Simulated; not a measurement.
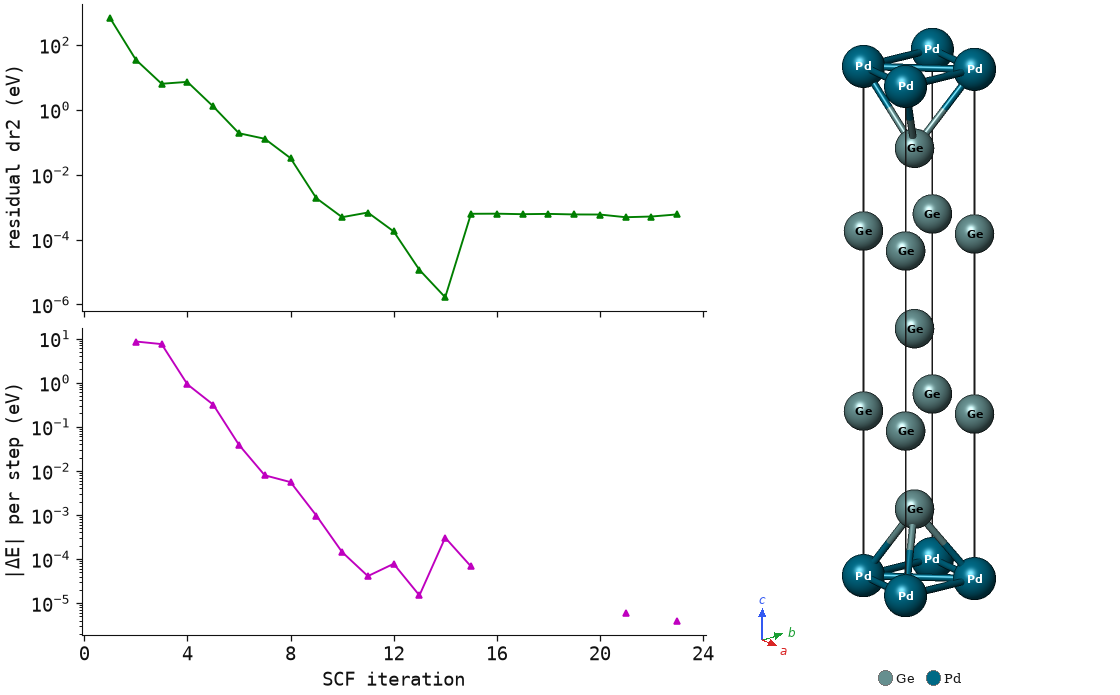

Beside the plot: the structure in its conventional cell.

The plot shows the SCF iterations of a calculation: density residual dr2, step-to-step change of the Harris–Foulkes energy. Energy differences below 3 × 10⁻⁶ eV aren't drawn.

Ge5Pd (6 atoms in the cell), run with an electronic-structure code.

```
crystal:
  lattice:
    - [3.0235448553, 0.0, 0.0]
    - [-1.5117724277, 2.6184666541, 0.0]
    - [0.0, 0.0, 13.9945754966]
  atoms:
    - { symbol: Ge, position: [0.6666666667, 0.3333333333, 0.8542212384] }
    - { symbol: Ge, position: [0.0, 0.0, 0.6767917489] }
    - { symbol: Ge, position: [0.6666666667, 0.3333333333, 0.5] }
    - { symbol: Ge, position: [0.0, 0.0, 0.3232082511] }
    - { symbol: Ge, position: [0.6666666667, 0.3333333333, 0.1457787616] }
    - { symbol: Pd, position: [0.0, 0.0, 0.0] }
kpoints:
  mp_grid: { grid: [18, 18, 4] }
hamiltonian:
  xc: pbe
  pseudopotentials: { kind: nc }
scf:
  occupations: { method: tetrahedron_uncorrected }
  n_extra_bands: 1
output:
  forces: true
  eigenvalues: true
  stress: true
```

Launched with:
```bash
dft run input.yaml --threads 1 --pin off --max-ram 2560MiB --backend cpu --events-out ev --progress --plain --runs-dir out
```

### Did the calculation converge?

It was still iterating, at step 23, when the time limit ended it. After 1 sharp jump up on the way, the residual stalls around 6 × 10⁻⁴ from about step 15 on.

Run time: the run behind this (6 atoms in its input) was stopped at its time limit after 6.8 min of wall time on one thread of Arm Neoverse V1, with a peak memory of 1.4 GiB. The host was shared, so the time is rough. The program was a development build.
